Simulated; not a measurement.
**TiAl$_{3}$: single-point calculation**

The run: single-point calculation of TiAl$_{3}$ (Pmm2, 4 atoms in the cell). Method and program: DFT r2SCAN, scalar-relativistic, plane waves, PAW, no spin polarisation.

The structure derives from a Materials Project entry. Figures and captions count atoms from 1; the log counts them from 0 in places.

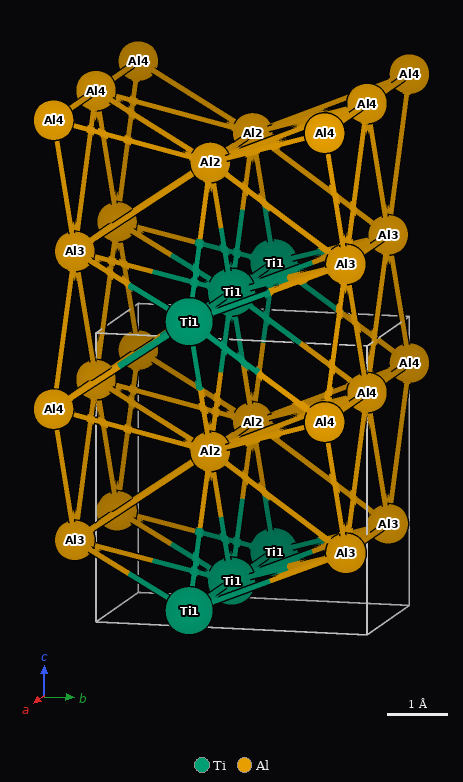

Fig. 1: The structure as given in the input (ball-and-stick view of the cell of the calculation, repeated 2 × 1 × 2, seen slightly off an axis; atoms are numbered from 1 in the order of the input). An atom can appear more than once, as a periodic image.

### The input
```yaml
crystal:
  lattice:
    - [2.7847609984, 0.0, 0.0]
    - [0.0, 4.6745084951, 0.0]
    - [0.0, 0.0, 4.9022640798]
  atoms:
    - { symbol: Ti, position: [0.0, 0.5, 0.1637640555] }
    - { symbol: Al, position: [0.5, 0.5, 0.6639014176] }
    - { symbol: Al, position: [0.5, 0.0, 0.3336653552] }
    - { symbol: Al, position: [0.0, 0.0, 0.8386681717] }
basis:
  ecutwfc: 500
kpoints:
  mp_grid: { grid: [18, 10, 10] }
hamiltonian:
  xc: r2scan
scf:
  occupations: { method: gaussian, width: 0.15 }
output:
  forces: true
  stress: true
  eigenvalues: true
  write_density: true
  write_potential: true
  elf: true
  volumetric_format: npy
```

Run on 1 thread of Intel Xeon @ 2.50GHz (Skylake/Cascade Lake), 189 GiB of memory available, shared host.

Launch command:
```bash
dft run input.yaml --threads 1 --pin off --max-ram 2560MiB --backend cpu --events-out ev --progress --plain --runs-dir out
```

### Log
```
Engine: dft, x86_64-unknown-linux-gnu
Pseudopotentials: kind: paw
Pseudopotential: Ti, paw, valence charge 12, recommended cutoff 500 eV (meta_gga), Ti.paw
Pseudopotential: Al, paw, valence charge 3, recommended cutoff 500 eV (meta_gga), Al.paw
Functional definition: r2SCAN
  parameter k0 = 0.174
  parameter k1 = 0.065
  parameter a1 = 4.9479
  exchange = r2scan_x(k0 = k0, k1 = k1, a1 = a1)
  correlation = r2scan_c
Crystal: 4 atoms, lattice volume = 63.815 Å³
Basis set: ecut = 500 eV, 1619 PW (Γ), exchange–correlation on 96×144×144 points (64 copies of the dense FFT grid, shifted against one another)
Bands: 15, of which v1, the nominal top of the filled ones, is band 11 counted from 1 (10 counted from 0)
Symmetry: 4 space group operations
Space group: Pmm2 (ITA 25), of the structure as read, at distance tolerance 4.0e-5 Å
k-points: 360 of 1800 (time reversal used)
Non-local potential: Ti, projectors of the file, l = 0: 3, l = 1: 2, l = 2: 3, l = 3: 1
Non-local potential: Al, projectors of the file, l = 0: 2, l = 1: 2, l = 2: 1
PAW form: soft (Blöchl's): semilocal exchange-correlation on the pseudo side does not see the compensation charge
PAW frozen core: Ti, regenerated for the run's functional (the file was generated under x = pbe(κ = 0.804, μ = 0.2195149727645171), c = pbe(β = 0.06672455060314922))
PAW frozen core: Al, regenerated for the run's functional (the file was generated under x = pbe(κ = 0.804, μ = 0.2195149727645171), c = pbe(β = 0.06672455060314922))
PAW one-centre angular grid: Ti, 590 points (default); XC on 160 Gauss nodes
PAW one-centre angular grid: Al, 302 points (default); XC on 160 Gauss nodes
Initial density: superposition of atomic densities (neutral atoms: chi_scale 0, normalization atom), corrected by the library's trained network
Initial wavefunctions: pseudopotential atomic-orbital guess
Functional: x = r2scan, c = r2scan; τ floored in thin density (d = 2e-4 eV/Å³)
SCF iter   1: F=—  HF=-4126.628549 eV  |F-HF|=—  |Δ(HF+E_count)|=         —  Δρ=1.11e-2  dr2=1.15e-1  dr2_τ=2.57e-2  ethr=1.77e-3  ⟨swp⟩=5.4  Hψ=31264  notcnv=0
preconditioner: auto → Kerker (q_TF=auto, 2.267 Å⁻¹)  [metal: Δε(μ)=0.003 eV  Ē_g=5.808 eV  σ=0.150 eV  W_gap=0.01  n_scr=10 (ndim 8)  ℏωp=16.8 eV  f_vac=0.000  D(μ)=2.47/eV (n_scr^D=20)]
SCF iter   2: F=—  HF=-4126.668020 eV  |F-HF|=—  |Δ(HF+E_count)|=   3.95e-2  Δρ=4.98e-3  dr2=2.55e-2  dr2_τ=2.86e-3  ethr=5.47e-4  ⟨swp⟩=2.7  Hψ=13389  notcnv=0  defer=13
SCF iter   3: F=—  HF=-4126.666136 eV  |F-HF|=—  |Δ(HF+E_count)|=   1.88e-3  Δρ=2.46e-3  dr2=4.86e-3  dr2_τ=8.66e-5  ethr=1.21e-4  ⟨swp⟩=2.1  Hψ=7361  notcnv=0  defer=13
SCF iter   4: F=—  HF=-4126.665610 eV  |F-HF|=—  |Δ(HF+E_count)|=   5.26e-4  Δρ=2.66e-4  dr2=4.99e-5  dr2_τ=4.82e-6  ethr=2.31e-5  ⟨swp⟩=2.5  Hψ=7673  notcnv=0  defer=13
SCF iter   5: F=—  HF=-4126.665609 eV  |F-HF|=—  |Δ(HF+E_count)|=   1.61e-6  Δρ=8.43e-5  dr2=5.01e-6  dr2_τ=3.09e-7  ethr=2.38e-7  ⟨swp⟩=2.3  Hψ=8897  notcnv=0  defer=13
SCF iter   6: F=—  HF=-4126.665607 eV  |F-HF|=—  |Δ(HF+E_count)|=   1.04e-6  Δρ=1.83e-5  dr2=2.91e-7  dr2_τ=1.31e-8  ethr=2.38e-8  ⟨swp⟩=2.4  Hψ=7566  notcnv=0  defer=13
SCF iter   7: F=-4126.665607 eV  HF=-4126.665607 eV  |F-HF|=1.56e-8  |Δ(HF+E_count)|=   3.69e-8  Δρ=4.23e-6  dr2=1.88e-8  dr2_τ=6.33e-10  ethr=4.76e-10  ⟨swp⟩=8.3  Hψ=31679  notcnv=0
SCF 1 converged in 7 iterations: F = -4126.665607 eV  dr2 = 1.88e-8
  greatest PAW one-centre occupation: 1.001 electrons in one spin orbital (limit 2), on the Ti atom at site 0 (counted from 0), in its partial waves of l = 1
SCF converged after 7 iterations
Free energy (F): -4126.665607 eV
Harris-Foulkes:  -4126.665607 eV  (|F-HF|=1.56e-8)
Internal energy: -4126.637789 eV  (E = F + TS)
E sigma→0 (E₀):  -4126.651698 eV
Entropy (-TS):   -0.027819 eV (-6.955 meV/atom)
Fermi energy:    9.595728 eV
--- Per-component energies (eV) ---
  E_band       = -168.041744
  E_kinetic    = 344.298355
  E_local      = -1284.544152  (includes V_loc(G=0)·N_el)
  E_nonlocal   = 37.317156
  E_hartree    = 570.606750
  E_xc         = -204.202076
  E_vxc        = -227.730790  (∫ρ·V_xc dr)
  E_paw        = -2476.863859  (= ΣΔE_a)
  E_vpaw       = -191.385906  (= ΣTr[D̂ρ^β])
  E_aug_tail   = 0.000091  (compensation charges beyond the density's cutoff)
  E_vtau       = 12.795880  (kinetic-family band-sum trace: ∫τ·v_τ [+ j·A + Jᵃ·Aᵃ] dr)
  E_ewald      = -1112.816272
  E_core_change = -0.433781  (= ΣΔE_core)
  E_smearing   = -0.027819  (= −TS)
  E_closure    = 0.000000  (closes the sum)
  Σ components = -4126.665607   (vs F -4126.665607, Δ=0.00e0)
--- Forces (eV/Å), atoms counted from 1 ---
  atom   1  Ti     0.00000000     0.00000000    -0.00501461
  atom   2  Al    -0.00000000    -0.00000000     0.00161489
  atom   3  Al    -0.00000000     0.00000000     0.00500888
  atom   4  Al    -0.00000000     0.00000000    -0.00164644
  max |Σ_I F_I| component: 3.73e-5 eV/Å
--- Stress (GPa, compression-positive) ---
       -0.071345       0.000000       0.000000
        0.000000      -0.031293       0.000000
        0.000000       0.000000       0.144890
  P = ⅓ Tr σ = 0.0141 GPa (0.141 kbar)
--- Band table (eV; the first three rows and the last of 360) ---
  k-point 0: bands = ["-49.2380", "-24.5187", "-24.5161", "-24.0774", "-1.2919", "4.1224", "5.3692", "5.6518", "6.7290", "8.6987", "9.1125", "12.3482", "12.3874", "12.4097", "12.4103"]
  k-point 1: bands = ["-49.2380", "-24.5187", "-24.5164", "-24.0774", "-1.2276", "3.6705", "5.5486", "5.6642", "7.1045", "8.6547", "9.0687", "12.0387", "12.3386", "12.3398", "12.4115"]
  k-point 2: bands = ["-49.2380", "-24.5187", "-24.5170", "-24.0774", "-1.0374", "2.8505", "5.6978", "5.8397", "7.8700", "8.5403", "8.9205", "11.6615", "12.2346", "12.3140", "12.4145"]
  k-point 359: bands = ["-49.1675", "-24.6285", "-24.4544", "-24.4491", "5.4919", "5.7911", "6.0138", "6.1213", "6.5382", "6.7743", "8.7309", "9.4049", "10.7765", "11.9227", "12.2323"]
```

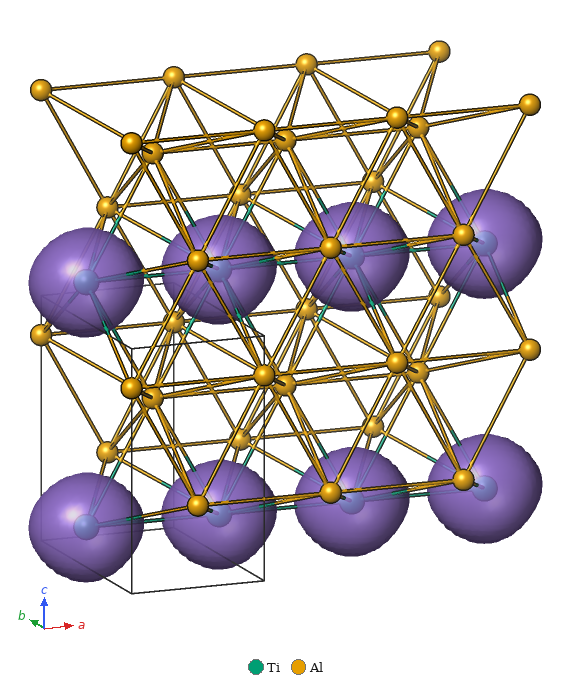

Fig. 2: Isosurface of the valence pseudo-density at 0.3 e/Å³ (purple), seen slightly off an axis. Sticks mark near contacts. The outline is the cell set on symmetry axes. At this value the density breaks into separate islands; it holds about 45 % of the electrons treated as valence (semicore included). It is pinched off along the Ti–Ti (2.78 Å), Al–Al (2.78 Å), Ti–Al (2.82 Å) and Al–Al (2.84 Å) contacts. On the grid the lowest density along these lines, outside the cores, is 0.25 e/Å³ (Ti–Ti, 2.78 Å), 0.23 e/Å³ (Al–Al, 2.78 Å), 0.21 e/Å³ (Ti–Al, 2.82 Å) and 0.21 e/Å³ (Al–Al, 2.84 Å). The fields are those of the smooth PAW valence density.

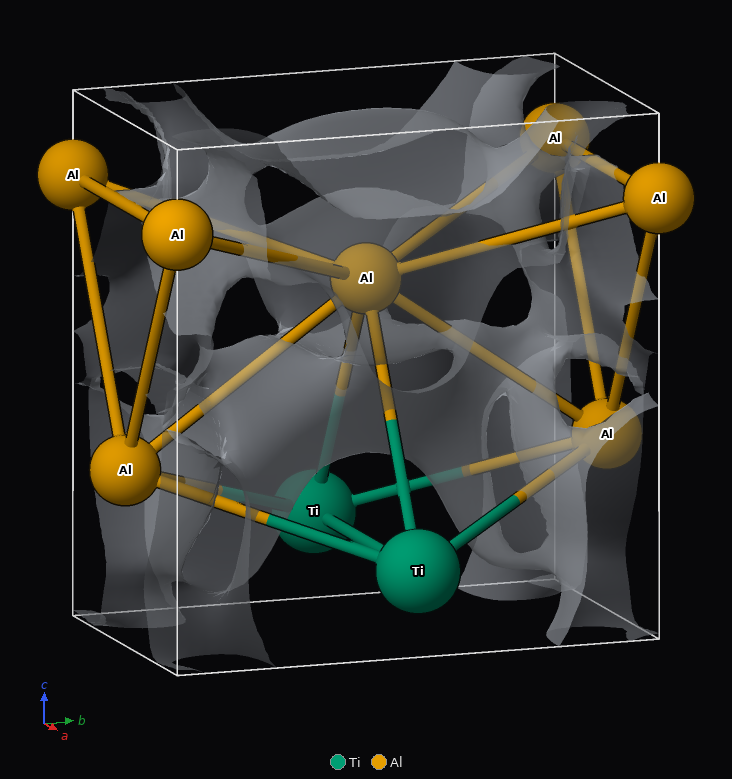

Fig. 3: Isosurface of the electron localisation function at 0.55 (grey), seen slightly off an axis. Core shells and regions of very low density are left out. Sticks mark near contacts. The outline is the cell set on symmetry axes. The ELF exceeds this value in one network that runs through the whole crystal, counted in one cell of 4 atoms. Along the contacts the grid gives the following. Al–Al (2.78 Å): the ELF peaks at about 0.75 between the atoms (a covalent bond).

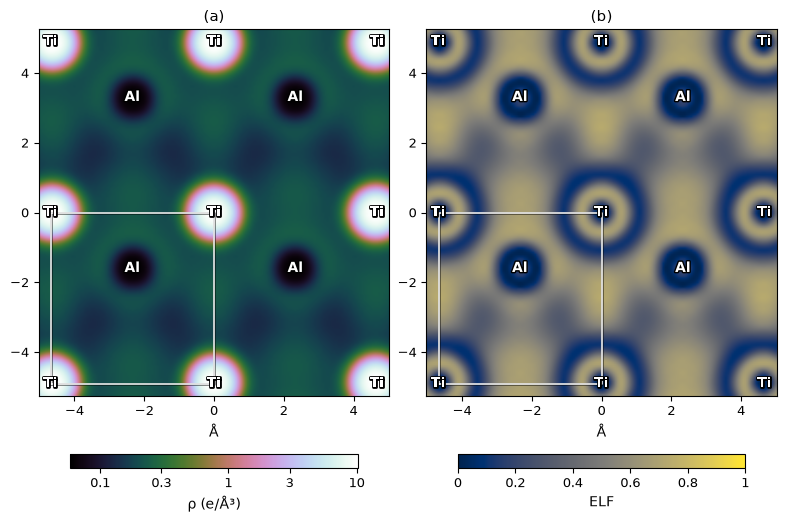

Fig. 4: (a) valence pseudo-density; (b) ELF on the (100) plane of the conventional cell. Atoms in the plane: Ti and Al. Away from the nuclei the density in this plane falls to 0.13 e/Å³ at its lowest. The strong features right at Ti lie inside the PAW spheres (semicore, d or f shells) and say nothing about bonding.

### Key numbers

- outcome: converged
- space group (tolerance 0.01 Å): Pmm2 (25)
- electrons treated: 21
- free energy: −4126.6656 eV
- Fermi energy: 9.596 eV
- gap on the k-point mesh: none (metallic)
- pressure: 0.01 GPa
- largest force (length of the vector): 0.005 eV/Å
- wall time: 2.5 min
- peak memory: 0.83 GiB
